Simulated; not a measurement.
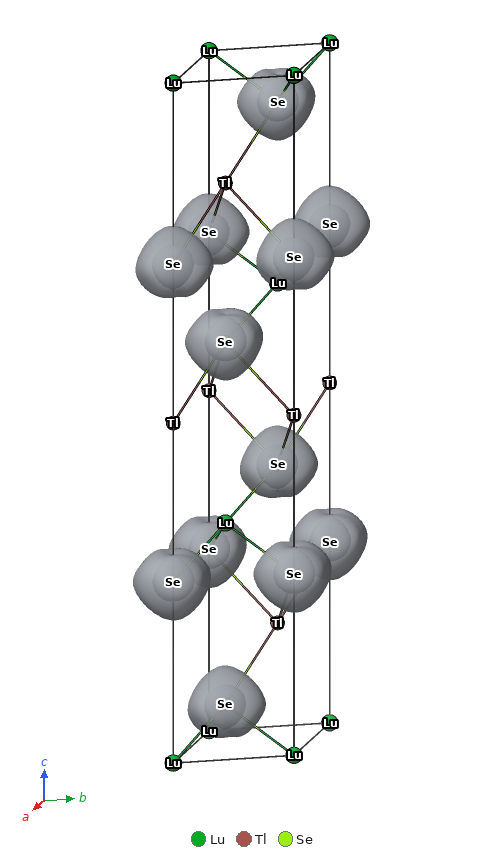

*LuTlSe2. Isosurface of the ELF at 0.75 (grey), seen slightly off an axis. Core shells and regions of very low density are left out. Sticks mark near contacts.*

Space group R-3m; a structure from a database of computed crystals, not necessarily the ambient phase.

Computed with DFT, r2SCAN, PAW with the program's default frozen-core files, scalar-relativistic; relaxation of cell and atoms.

In a PAW calculation such maps are meaningful between the atoms, not at the nuclei.

```xyz
12
Lattice="4.0827 0.0000 0.0000 -2.0414 3.5357 0.0000 0.0000 0.0000 23.2786" Properties=species:S:1:pos:R:3 pbc="T T T"
Lu    0.0000    0.0000    0.0000
Lu    2.0414    1.1786    7.7594
Lu    0.0000    2.3572   15.5191
Tl    0.0000    2.3572    3.8798
Tl    0.0000    0.0000   11.6393
Tl    2.0414    1.1786   19.3987
Se    2.0414    1.1786    1.5520
Se    0.0000    2.3572    9.3114
Se    0.0000    0.0000   17.0711
Se    0.0000    0.0000    6.2075
Se    2.0414    1.1786   13.9671
Se    0.0000    2.3572   21.7266
```

What do the ELF domains correspond to?

The ELF exceeds this value in six regions wrapped around Se (the valence shell of each), counted in one cell of 12 atoms. Regions shared between cells count once. Profiles from the grid: Lu–Se (2.82 Å): the ELF is about 0.40 at the midpoint. Tl–Se (3.31 Å): the ELF is about 0.15 at the midpoint.

Run time: the r2SCAN relaxation behind this (4 atoms in its input) needed 4.1 min of wall time on 2 threads of Intel Xeon at 2.5 GHz (Skylake/Cascade Lake), with a peak memory of 0.87 GiB. Launch command: `dft run input.yaml --threads 2 --pin off --max-ram 5120MiB --backend cpu --events-out ev --progress --plain --runs-dir out`. The host was shared, and the program was a development build.
